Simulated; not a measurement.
# TiAl: single-point calculation

System: TiAl (P1, 2 atoms in the cell).
Method: DFT, PBEsol, plane waves, PAW, no spin polarisation.

The structure derives from a Materials Project entry. Figures and captions count atoms from 1; the log counts them from 0 in places.

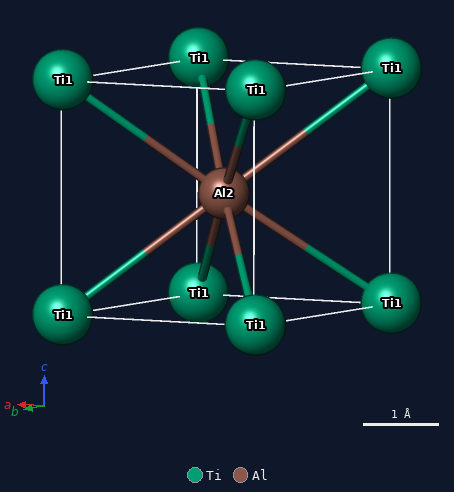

Fig. 1: The input geometry (ball-and-stick view of the cell of the calculation, seen at an oblique angle; atoms are numbered from 1 in the order of the input). An atom can appear more than once, as a periodic image.

**Results in brief**

```csv
quantity,value
outcome,converged
space group (tolerance 0.01 Å),P1 (1)
electrons treated,15
free energy,−2998.9833 eV
Fermi energy,11.626 eV
gap on the k-point mesh,none (metallic)
pressure,0.31 GPa
largest force (length of the vector),0.291 eV/Å
hardware,"2 threads of Arm Neoverse V2, 24 GiB of memory available, shared host"
wall time,23 s (CPU time 45 s)
peak memory,0.56 GiB
```

**Notes**

Settings chosen away from the usual ones: accuracy set to medium; scf.lower_state_search set to full; basis.ecutwfc removed.

**Input file**
```yaml
crystal:
  lattice:
    - [3.1438903222, 0.0515394135, -0.0331589238]
    - [0.0515394135, 3.1283020703, -0.0017797817]
    - [-0.0331589238, -0.0017797817, 3.1972298377]
  atoms:
    - { symbol: Ti, position: [-0.0047457385, -0.0044906118, 0.0041322901] }
    - { symbol: Al, position: [0.5047457385, 0.5044906118, 0.4958677099] }
kpoints:
  mp_grid: { grid: [10, 10, 10] }
hamiltonian:
  xc: pbesol
scf:
  occupations: { method: gaussian, width: 0.15 }
  lower_state_search: full
output:
  forces: true
  eigenvalues: true
  stress: true
accuracy: medium
```

Launched with:
```bash
dft run input.yaml --threads 2 --pin off --max-ram 5120MiB --backend cpu --events-out ev --progress --plain --runs-dir out
```

**Log**
```
the run goes by scf.lower_state_search full: where its kind and settings allow, a search for a lower-energy state can add stability tests and further SCF calculations, which can take many times as long as the SCF (see the manual's entry of the key); standard usually adds fewer, off none
Engine: dft, aarch64-unknown-linux-gnu
Pseudopotentials: kind: paw
Pseudopotential: Ti, paw, valence charge 12, recommended cutoff 420 eV (normal), Ti.paw
Pseudopotential: Al, paw, valence charge 3, recommended cutoff 420 eV (normal), Al.paw
Functional definition: PBEsol
  exchange = pbesol_x
  correlation = pbesol_c
Crystal: 2 atoms, lattice volume = 31.433 Å³
Basis set: ecut = 420 eV, 615 PW (Γ), exchange–correlation on 48×48×48 points (8 copies of the dense FFT grid, shifted against one another)
Bands: 12, of which v1, the nominal top of the filled ones, is band 8 counted from 1 (7 counted from 0)
Symmetry: 1 space group operations
Space group: P1 (ITA 1), of the structure as read, at distance tolerance 3.2e-5 Å
k-points: 504 of 1000 (time reversal used)
Non-local potential: Ti, projectors of the file, l = 0: 3, l = 1: 2, l = 2: 3, l = 3: 1
Non-local potential: Al, projectors of the file, l = 0: 2, l = 1: 2, l = 2: 1
PAW form: soft (Blöchl's): semilocal exchange-correlation on the pseudo side does not see the compensation charge
PAW frozen core: Ti, regenerated for the run's functional, and the local potential with it (the file was generated under x = pbe(κ = 0.804, μ = 0.2195149727645171), c = pbe(β = 0.06672455060314922))
PAW frozen core: Al, regenerated for the run's functional, and the local potential with it (the file was generated under x = pbe(κ = 0.804, μ = 0.2195149727645171), c = pbe(β = 0.06672455060314922))
PAW one-centre angular grid: Ti, 590 points (default); XC on 64 Gauss nodes
PAW one-centre angular grid: Al, 110 points (default); XC on 64 Gauss nodes
Initial density: superposition of atomic densities (neutral atoms: chi_scale 0, normalization atom), corrected by the library's trained network
Initial wavefunctions: pseudopotential atomic-orbital guess
Functional: x = pbesol(κ = 0.804, μ = 0.12345679012345678), c = pbesol(β = 0.046)
SCF iter   1: F=—  HF=-2998.986918 eV  |F-HF|=—  |Δ(HF+E_count)|=         —  Δρ=4.98e-3  dr2=1.21e-2  ethr=1.77e-3  ⟨swp⟩=5.0  Hψ=31354  notcnv=0
preconditioner: auto → none  [metal: Δε(μ)=0.009 eV  Ē_g=5.402 eV  σ=0.150 eV  W_gap=0.03  n_scr=6 (ndim 8)  ℏωp=17.5 eV  f_vac=0.000  D(μ)=2.44/eV (n_scr^D=26)  sad-step TF]
SCF iter   2: F=—  HF=-2998.985155 eV  |F-HF|=—  |Δ(HF+E_count)|=   1.76e-3  Δρ=3.51e-3  dr2=7.10e-3  ethr=8.03e-5  ⟨swp⟩=1.0  Hψ=10080  notcnv=0
SCF iter   3: F=—  HF=-2998.983284 eV  |F-HF|=—  |Δ(HF+E_count)|=   1.87e-3  Δρ=5.65e-4  dr2=4.72e-5  ethr=4.73e-5  ⟨swp⟩=2.1  Hψ=7525  notcnv=0  defer=2
SCF iter   4: F=—  HF=-2998.983282 eV  |F-HF|=—  |Δ(HF+E_count)|=   2.14e-6  Δρ=1.18e-4  dr2=2.00e-6  ethr=3.15e-7  ⟨swp⟩=3.0  Hψ=10316  notcnv=0  defer=1
SCF iter   5: F=—  HF=-2998.983281 eV  |F-HF|=—  |Δ(HF+E_count)|=   5.36e-7  Δρ=1.97e-5  dr2=1.17e-7  ethr=1.33e-8  ⟨swp⟩=2.9  Hψ=9424  notcnv=0
SCF iter   6: F=-2998.983281 eV  HF=-2998.983281 eV  |F-HF|=2.25e-10  |Δ(HF+E_count)|=   3.56e-8  Δρ=3.23e-6  dr2=2.03e-9  ethr=6.67e-10  ⟨swp⟩=4.5  Hψ=19684  notcnv=0
SCF 1 converged in 6 iterations: F = -2998.983281 eV  dr2 = 2.03e-9
  greatest PAW one-centre occupation: 0.999 electrons in one spin orbital (limit 2), on the Ti atom at site 0 (counted from 0), in its partial waves of l = 0
SCF converged after 6 iterations
Free energy (F): -2998.983281 eV
Harris-Foulkes:  -2998.983281 eV  (|F-HF|=2.25e-10)
Internal energy: -2998.955636 eV  (E = F + TS)
E sigma→0 (E₀):  -2998.969459 eV
Entropy (-TS):   -0.027645 eV (-13.822 meV/atom)
Fermi energy:    11.625693 eV
--- Per-component energies (eV) ---
  E_band       = -158.174201
  E_kinetic    = 297.344483
  E_local      = -1011.369356  (includes V_loc(G=0)·N_el)
  E_nonlocal   = 20.770832
  E_hartree    = 430.951689
  E_xc         = -136.952394
  E_vxc        = -151.759993  (∫ρ·V_xc dr)
  E_paw        = -1477.978277  (= ΣΔE_a)
  E_vpaw       = -175.063198  (= ΣTr[D̂ρ^β])
  E_aug_tail   = 0.000113  (compensation charges beyond the density's cutoff)
  E_ewald      = -1121.881249
  E_core_change = 0.158523  (= ΣΔE_core)
  E_smearing   = -0.027645  (= −TS)
  E_closure    = -0.000000  (closes the sum)
  Σ components = -2998.983281   (vs F -2998.983281, Δ=0.00e0)
--- Forces (eV/Å), atoms counted from 1 ---
  atom   1  Ti     0.16903682     0.16797163    -0.16767029
  atom   2  Al    -0.16903114    -0.16796629     0.16766544
  max |Σ_I F_I| component: 5.68e-6 eV/Å
--- Stress (GPa, compression-positive) ---
       -0.115780      -2.260901       1.553806
       -2.260901      -0.220319      -0.353417
        1.553806      -0.353417       1.262685
  P = ⅓ Tr σ = 0.3089 GPa (3.089 kbar)
--- Band table (eV; the first three rows and the last of 504) ---
  k-point 0: bands = ["-44.9476", "-21.2791", "-21.2608", "-21.2347", "2.2906", "10.1246", "10.1825", "13.3783", "13.4962", "13.5647", "15.8118", "16.2686"]
  k-point 1: bands = ["-44.9463", "-21.2941", "-21.2603", "-21.2337", "2.4493", "10.0216", "10.2514", "13.1253", "13.2817", "13.5634", "15.2724", "16.6457"]
  k-point 2: bands = ["-44.9427", "-21.3358", "-21.2572", "-21.2305", "2.9160", "9.5634", "10.4427", "12.6204", "12.8159", "13.6068", "14.5226", "17.5166"]
  k-point 503: bands = ["-44.8987", "-21.4057", "-21.3975", "-21.3877", "8.3999", "8.4837", "8.5626", "12.3769", "14.3782", "14.5002", "14.5926", "14.6001"]
```

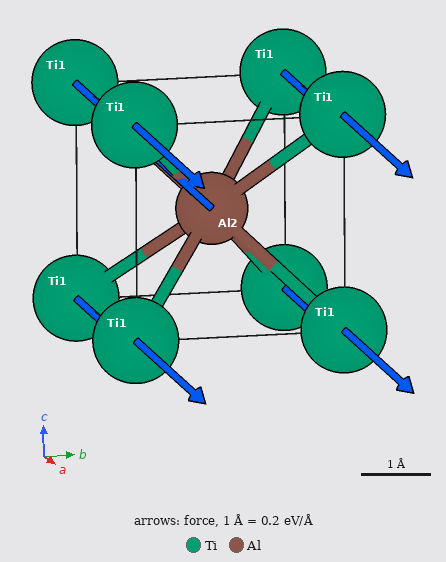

Fig. 2: Forces on the atoms as blue arrows (ball-and-stick view of the cell of the calculation, seen slightly off an axis; atoms are numbered from 1 in the order of the input). The largest act on Ti1 (0.29 eV/Å); Al2 (0.29 eV/Å). The geometry is not a stationary point of this energy.

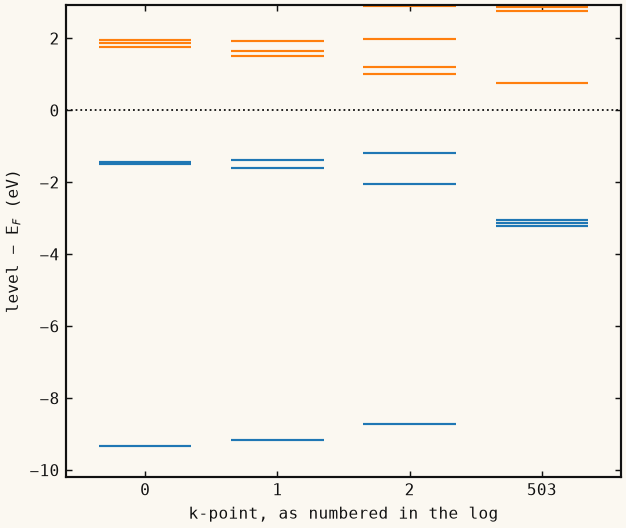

Fig. 3: Kohn–Sham levels near the Fermi level (dotted) at the few k-points that the log prints; levels within 0.02 eV of each other stand side by side. The system is metallic on the full mesh.
